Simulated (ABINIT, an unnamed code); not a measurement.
# Converging GW for MgZrF6 (Fm-3m) in ABINIT

Wanted: a converged G0W0 gap of MgZrF6 (Fm-3m), or an estimate of the limit.

Method: LDA and many-body steps on it, plane waves, in ABINIT 10.8.3.

## (1) Starting point

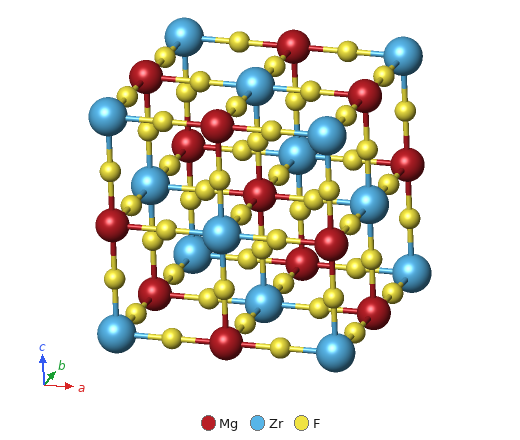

Start, viewed slightly off an axis; magnesium red, zirconium blue, fluorine yellow. This picture shows the conventional cell, with its axes. Some periodic images of atoms are drawn too.

As a file:

```cif
data_structure
_symmetry_space_group_name_H-M 'Fm-3m'
_symmetry_Int_Tables_number 225
_cell_length_a 7.9760
_cell_length_b 7.9760
_cell_length_c 7.9760
_cell_angle_alpha 90.000
_cell_angle_beta 90.000
_cell_angle_gamma 90.000
_cell_volume 507.41
loop_
_atom_site_label
_atom_site_type_symbol
_atom_site_symmetry_multiplicity
_atom_site_Wyckoff_symbol
_atom_site_fract_x
_atom_site_fract_y
_atom_site_fract_z
_atom_site_occupancy
Mg1 Mg 4 b 0.50000 0.00000 0.00000 1
Zr1 Zr 4 a 0.00000 0.00000 0.00000 1
F1 F 24 e 0.25238 0.00000 0.00000 1
```

The cell and positions are those that the Materials Project relaxed with its own functionals (PBE, PBE+U or r2SCAN), kept fixed.

## (2) Empty states on the mesh, 2×2×2 mesh, 260 bands

This step: ABINIT 10.8.3; DFT, LDA, plane waves, norm-conserving pseudopotentials.

The sums over transitions need many empty states on a uniform mesh; this step solves for them.

Input file run.abi:

```
acell 3*1.0 Angstrom
rprim 
  0.000000000000 3.988016550000 3.988016550000
  3.988016550000 0.000000000000 3.988016550000
  3.988016550000 3.988016550000 -0.000000000000
ntypat 3
znucl 12 40 9
natom 8
typat 1 2 3 3 3 3 3 3
xred 
  0.500000000000 0.500000000000 0.500000000000
  0.000000000000 0.000000000000 0.000000000000
  0.747623080000 0.252376920000 0.252376920000
  0.252376920000 0.747623080000 0.747623080000
  0.252376920000 0.747623080000 0.252376920000
  0.747623080000 0.252376920000 0.747623080000
  0.252376920000 0.252376920000 0.747623080000
  0.747623080000 0.747623080000 0.252376920000
pp_dirpath "pseudos"
pseudos "Mg.upf, Zr.upf, F.upf"
ecut 38
ngkpt 2 2 2
nshiftk 1
shiftk 0 0 0
kptopt 1
chksymbreak 0
iscf -2
irdden 1
istwfk *1
nband 260
nbdbuf 22
tolwfr 1e-09
nstep 60
prtvol 0
indata_prefix "in"
outdata_prefix "out"
tmpdata_prefix "tmp"
```

Run with:

```
> OMP_NUM_THREADS=1 mpirun -n 4 abinit run.abi > log
```

Numbers of over 12 decimals in the logs are rounded to 6 here.

What it wrote:

```text
.Version 10.8.3 of ABINIT. v10.8.2 released Aug 2026.

 Symmetries : space group Fm -3 m (#225); Bravais cF (face-center cubic)
[... echo of the input left out ...]
== DATASET  1 ==================================================================
-   mpi_nproc: 4, omp_nthreads: 1 (-1 if OMP is not activated)
-    --> not optimal distribution: autoparal keyword recommended in input file <--

--- !DatasetInfo
iteration_state: {dtset: 1, }
dimensions: {natom: 8, nkpt: 3, mband: 260, nsppol: 1, nspinor: 1, nspden: 1, mpw: 9608, }
cutoff_energies: {ecut:  38.0, pawecutdg:  -1.0, }
[...]
2.87466    2.92131    2.92131    2.92131    2.92722    2.95309    2.95309    2.95314
   2.96211    2.96215    2.96456    2.96458    2.96463    2.96646    2.96647    2.96664
   2.99227    2.99524    3.00177    3.00371
 prteigrs : prtvol=0 or 1, do not print more k-points.

== END DATASET(S) ==============================================================
================================================================================

 -outvars: echo values of variables after computation  --------
            nband         260
             nkpt           3
          spgroup         225
 [... the other variables as echoed above ...]

 Calculation completed.
```

Run time: 2.3 min. Hardware: 4 MPI ranks of Arm Neoverse V1, shared host; peak memory 0.48 GiB; 9.1 min of CPU time.

This step gave:

- gap: 6.824 eV
- k of the valence top: 0, 0, 0
- k of the conduction bottom: 0, 0, 0
- least direct gap: 6.824 eV
- k points computed: 3
- lowest point of the top converged band, above the valence top: 79.3111 eV

On this mesh the gap is 6.824 eV.

The density comes from a self-consistent run that is not shown.

## (3) Screening, 2×2×2 mesh, 57 bands, screening to 62.6 eV

The RPA dielectric matrix is built and inverted for each q.

This step: RPA screening on LDA, plane waves, norm-conserving pseudopotentials.

Changes to run.abi since step 2:

```diff
@@ -26,10 +26,11 @@
 chksymbreak 0
-iscf -2
-irdden 1
 istwfk *1
-nband 260
-nbdbuf 22
-tolwfr 1e-09
-nstep 60
-prtvol 0
+occopt 1
+irdwfk 1
+optdriver 3
+nband 57
+ecuteps 2.3
+inclvkb 2
+awtr 1
+symchi 1
 indata_prefix "in"
```

What it wrote:

```text
.Version 10.8.3 of ABINIT. v10.8.2 released Aug 2026.

 Symmetries : space group Fm -3 m (#225); Bravais cF (face-center cubic)
[... echo of the input left out ...]
== DATASET  1 ==================================================================
-   mpi_nproc: 4, omp_nthreads: 1 (-1 if OMP is not activated)

--- !DatasetInfo
iteration_state: {dtset: 1, }
dimensions: {natom: 8, nkpt: 3, mband: 57, nsppol: 1, nspinor: 1, nspden: 1, mpw: 9608, }
cutoff_energies: {ecut:  38.0, pawecutdg:  -1.0, }
electrons: {nelect:   6.40000000E+01, charge:   0.00000000E+00, occopt:   1.00000000E+00, tsmear:   1.00000000E-02, }

 SCREENING: Calculation of the susceptibility and dielectric matrices

 Based on a program developped by R.W. Godby, V. Olevano, G. Onida, and L. Reining.
 Incorporated in ABINIT by V. Olevano, G.-M. Rignanese, and M. Torrent.
.Using double precision arithmetic ; gwpc =  8

[... cell and pseudopotentials left out ...]
--------------------------------------------------------------------------------

 ==== K-mesh for the wavefunctions ====
 Number of points in the irreducible wedge :     3
[... list of points left out ...]
 Together with 48 symmetry operations and time-reversal symmetry
 yields     8 points in the full Brillouin Zone.

 ==== Q-mesh for the screening function ====
 Number of points in the irreducible wedge :     3
[... list of points left out ...]
 Together with 48 symmetry operations and time-reversal symmetry
 yields     8 points in the full Brillouin Zone.

 setmesh: FFT mesh size selected  =    40x   40x   40
          total number of points  =        64000

 vcoul_init : cutoff-mode = AUXILIARY_FUNCTION
 q-points for optical limit:   1
     1)      0.000010    0.000020    0.000030

- screening: taking advantage of time-reversal symmetry
- Maximum band index for partially occupied states nbvw = 32
- Remaining bands to be divided among processors   nbcw = 25
- Number of bands treated by each node ~6

 Number of electrons calculated from density =   64.0000; Expected =   64.0000
 average of density, n =  0.074762
 r_s =    1.4726
 omega_plasma =   26.3753 [eV]

 calculating chi0 at frequencies [eV] :
  1    0.000000E+00    0.000000E+00
  2    0.000000E+00    2.637527E+01

--------------------------------------------------------------------------------
  q-point number  1        q = ( 0.000000, 0.000000, 0.000000) [r.l.u.]
--------------------------------------------------------------------------------
[... chi0 elements left out ...]
 For q-point:  0.000010 0.000020 0.000030
  dielectric constant =   1.8980
  dielectric constant without local fields =   2.0542

  Average fulfillment of the sum rule on Im[epsilon] for q-point    1 :     16.71  [%]
[... wings left out ...]
  q-point number  2        q = ( 0.500000, 0.000000, 0.000000) [r.l.u.]
--------------------------------------------------------------------------------
[... chi0 elements left out ...]
  Average fulfillment of the sum rule on Im[epsilon] for q-point    2 :     21.73  [%]

 [... 1 further q-points ...]
```

It took 11 s on 4 MPI ranks; peak memory 1.1 GiB; 43 s of CPU time.

This step gave:

| Item | Value |
| --- | --- |
| ε∞ with local fields, on this mesh, along the program's q direction | 1.898 |
| the same without local fields | 2.054 |
| plasma frequency | 26.38 eV |
| plane waves in the screening matrix | 137 |

Local fields lower ε∞ by 8 %. On a Γ-centred mesh this coarse the value itself is usually too large, while a short band sum pulls it down.

## (4) 57 bands, 62.6 eV

The self-energy is evaluated for the states that the input lists, and the levels follow from it, in one-shot runs by the linearised quasiparticle equation.

This step: G0W0 on LDA, plane waves, norm-conserving pseudopotentials.

Changes to run.abi since step 3:

```diff
@@ -29,8 +29,15 @@
 irdwfk 1
-optdriver 3
+optdriver 4
 nband 57
+gwcalctyp 0
+ecutsigx 38
+symsigma 1
+nkptgw 1
+kptgw 
+  0.0000000000 0.0000000000 0.0000000000
+bdgw 
+  30 35
 ecuteps 2.3
-inclvkb 2
-awtr 1
-symchi 1
+irdscr 1
+ppmodel 1
 indata_prefix "in"
```

What it wrote:

```text
.Version 10.8.3 of ABINIT. v10.8.2 released Aug 2026.

 Symmetries : space group Fm -3 m (#225); Bravais cF (face-center cubic)
[... echo of the input left out ...]
== DATASET  1 ==================================================================
-   mpi_nproc: 4, omp_nthreads: 1 (-1 if OMP is not activated)

--- !DatasetInfo
iteration_state: {dtset: 1, }
dimensions: {natom: 8, nkpt: 3, mband: 57, nsppol: 1, nspinor: 1, nspden: 1, mpw: 9608, }
cutoff_energies: {ecut:  38.0, pawecutdg:  -1.0, }
electrons: {nelect:   6.40000000E+01, charge:   0.00000000E+00, occopt:   1.00000000E+00, tsmear:   1.00000000E-02, }

 SIGMA: Calculation of the GW corrections

 Based on a program developped by R.W. Godby, V. Olevano, G. Onida, and L. Reining.
 Incorporated in ABINIT by V. Olevano, G.-M. Rignanese, and M. Torrent.
.Using double precision arithmetic ; gwpc =  8

[... cell and pseudopotentials left out ...]
--------------------------------------------------------------------------------

 ==== K-mesh for the wavefunctions ====
 Number of points in the irreducible wedge :     3
[... list of points left out ...]
 Together with 48 symmetry operations and time-reversal symmetry
 yields     8 points in the full Brillouin Zone.

 ==== Q-mesh for screening function ====
 Number of points in the irreducible wedge :     3
[... list of points left out ...]
 Together with 48 symmetry operations and time-reversal symmetry
 yields     8 points in the full Brillouin Zone.

 vcoul_init : cutoff-mode = AUXILIARY_FUNCTION
 q-points for optical limit:   1
     1)      0.000010    0.000020    0.000030
 setmesh: FFT mesh size selected  =    60x   60x   60
          total number of points  =       216000

 Number of electrons calculated from density =   64.0000; Expected =   64.0000
 average of density, n =  0.074762
 r_s =    1.4726
 omega_plasma =   26.3753 [eV]

 === KS Band Gaps ===
  >>>> For spin  1
   Minimum direct gap =   6.8236 [eV], located at k-point      :   0.0000  0.0000  0.0000
   Fundamental gap    =   6.8236 [eV], Top of valence bands at :   0.0000  0.0000  0.0000
                                       Bottom of conduction at :   0.0000  0.0000  0.0000
 SIGMA fundamental parameters:
 PLASMON POLE MODEL  1
 number of plane-waves for SigmaX                 9577
 number of plane-waves for SigmaC and W            137
 number of plane-waves for wavefunctions          9577
 number of bands                                    57
 number of independent spin polarizations            1
 number of spinorial components                      1
 number of k-points in IBZ                           3
 number of q-points in IBZ                           3
 number of symmetry operations                      48
 number of k-points in BZ                            8
 number of q-points in BZ                            8
 number of frequencies for dSigma/dE                 9
 frequency step for dSigma/dE [eV]                0.25
 number of omega for Sigma on real axis              0
 max omega for Sigma on real axis  [eV]           0.00
 zcut for avoiding poles [eV]                     0.10

 EPSILON^-1 parameters (SCR file):
 dimension of the eps^-1 matrix on file            137
 dimension of the eps^-1 matrix used               137
 number of plane-waves for wavefunctions          9577
 number of bands                                    57
 number of q-points in IBZ                           3
 number of frequencies                               2
 number of real frequencies                          1
 number of imag frequencies                          1

 matrix elements of self-energy operator (all in [eV])

 Perturbative Calculation

--- !SelfEnergy_ee
iteration_state: {dtset: 1, }
kpoint     : [   0.000,    0.000,    0.000, ]
spin       : 1
KS_gap     :    6.824
QP_gap     :   12.899
Delta_QP_KS:    6.075
data: !SigmaeeData |
     Band     E0 <VxcDFT>   SigX SigC(E0)      Z dSigC/dE  Sig(E)    E-E0       E
       30  -2.402 -22.743 -30.118   4.657   0.807  -0.239 -24.938  -2.195  -4.597
       31  -2.402 -22.743 -30.118   4.657   0.807  -0.239 -24.938  -2.195  -4.597
       32  -2.402 -22.743 -30.118   4.657   0.807  -0.239 -24.938  -2.195  -4.597
       33   4.421 -16.374  -9.744  -2.129   0.862  -0.160 -12.494   3.880   8.301
       34   4.421 -16.374  -9.744  -2.129   0.862  -0.160 -12.494   3.880   8.301
       35   4.421 -16.374  -9.744  -2.129   0.862  -0.160 -12.494   3.880   8.301

== END DATASET(S) ==============================================================
================================================================================

 -outvars: echo values of variables after computation  --------
           etotal      0.0000000000E+00
            nband          57
             nkpt           3
          spgroup         225
 [... the other variables as echoed above ...]

 Calculation completed.
```

Elapsed: 4.4 s, on 4 MPI ranks; peak memory 0.74 GiB.

This step gave:

```yaml
g0w0_gap_on_the_points_computed: 12.90 eV
starting_gap_on_the_mesh: 6.824 eV
k_of_the_valence_top: 0, 0, 0
k_of_the_conduction_bottom: 0, 0, 0
z_at_the_valence_top: 0.807
z_at_the_conduction_bottom: 0.862
least_direct_g0w0_gap_on_the_computed_points: 12.90 eV
```

The gap on the mesh goes from 6.82 eV to 12.90 eV, a correction of +6.07 eV.

## (5) Screening, 2×2×2 mesh, 116 bands, screening to 114.3 eV

This step: RPA screening on LDA, plane waves, norm-conserving pseudopotentials.

Changes to run.abi since step 4:

```diff
@@ -29,15 +29,8 @@
 irdwfk 1
-optdriver 4
-nband 57
-gwcalctyp 0
-ecutsigx 38
-symsigma 1
-nkptgw 1
-kptgw 
-  0.0000000000 0.0000000000 0.0000000000
-bdgw 
-  30 35
-ecuteps 2.3
-irdscr 1
-ppmodel 1
+optdriver 3
+nband 116
+ecuteps 4.2
+inclvkb 2
+awtr 1
+symchi 1
 indata_prefix "in"
```

What it wrote:

```text
.Version 10.8.3 of ABINIT. v10.8.2 released Aug 2026.

 Symmetries : space group Fm -3 m (#225); Bravais cF (face-center cubic)
[... echo of the input left out ...]
== DATASET  1 ==================================================================
-   mpi_nproc: 4, omp_nthreads: 1 (-1 if OMP is not activated)

--- !DatasetInfo
iteration_state: {dtset: 1, }
dimensions: {natom: 8, nkpt: 3, mband: 116, nsppol: 1, nspinor: 1, nspden: 1, mpw: 9608, }
cutoff_energies: {ecut:  38.0, pawecutdg:  -1.0, }
electrons: {nelect:   6.40000000E+01, charge:   0.00000000E+00, occopt:   1.00000000E+00, tsmear:   1.00000000E-02, }

 SCREENING: Calculation of the susceptibility and dielectric matrices

 Based on a program developped by R.W. Godby, V. Olevano, G. Onida, and L. Reining.
 Incorporated in ABINIT by V. Olevano, G.-M. Rignanese, and M. Torrent.
.Using double precision arithmetic ; gwpc =  8

[... cell and pseudopotentials left out ...]
--------------------------------------------------------------------------------

 ==== K-mesh for the wavefunctions ====
 Number of points in the irreducible wedge :     3
[... list of points left out ...]
 Together with 48 symmetry operations and time-reversal symmetry
 yields     8 points in the full Brillouin Zone.

 ==== Q-mesh for the screening function ====
 Number of points in the irreducible wedge :     3
[... list of points left out ...]
 Together with 48 symmetry operations and time-reversal symmetry
 yields     8 points in the full Brillouin Zone.

 setmesh: FFT mesh size selected  =    40x   40x   40
          total number of points  =        64000

 vcoul_init : cutoff-mode = AUXILIARY_FUNCTION
 q-points for optical limit:   1
     1)      0.000010    0.000020    0.000030

- screening: taking advantage of time-reversal symmetry
- Maximum band index for partially occupied states nbvw = 32
- Remaining bands to be divided among processors   nbcw = 84
- Number of bands treated by each node ~21

 Number of electrons calculated from density =   64.0000; Expected =   64.0000
 average of density, n =  0.074762
 r_s =    1.4726
 omega_plasma =   26.3753 [eV]

 calculating chi0 at frequencies [eV] :
  1    0.000000E+00    0.000000E+00
  2    0.000000E+00    2.637527E+01

--------------------------------------------------------------------------------
  q-point number  1        q = ( 0.000000, 0.000000, 0.000000) [r.l.u.]
--------------------------------------------------------------------------------
[... chi0 elements left out ...]
 For q-point:  0.000010 0.000020 0.000030
  dielectric constant =   1.9954
  dielectric constant without local fields =   2.2021

  Average fulfillment of the sum rule on Im[epsilon] for q-point    1 :     37.74  [%]
[... wings left out ...]
  q-point number  2        q = ( 0.500000, 0.000000, 0.000000) [r.l.u.]
--------------------------------------------------------------------------------
[... chi0 elements left out ...]
  Average fulfillment of the sum rule on Im[epsilon] for q-point    2 :     43.44  [%]

 [... 1 further q-points ...]
```

The job ended after 27 s (4 MPI ranks; peak memory 1.5 GiB).

Numbers from this step:

* ε∞ with local fields, on this mesh, along the program's q direction: 1.995
* the same without local fields: 2.202
* plasma frequency: 26.38 eV
* plane waves in the screening matrix: 339

(Part 1 of 2 ends here.)

[Paths, hosts, dates, memory and timing lines, banners, echoed tables and standing remarks are left out of the program output.]

[Logs are printed without paths, hosts, clocks, repeated set-up lines and the standing remarks that a program may print on its own settings, such as how far it seeks lower states.]

[Runs of the session that timed out or met a known fault of the program may be left out.]

[Hosts, paths, dates, database ids (printed as entryN), source tags and the programs' standing remarks are cut or masked in the printed files.]

[G0W0 gaps are taken among the corrected bands and points alone; a level outside them can change the order at an edge.]

[Where the unnamed code stands beside ABINIT at settings called matched, ABINIT's density can come from a denser mesh and the files from another edition; pairs whose starting gaps differed by over 0.03 eV were left out, so agreement reads better than it is.]
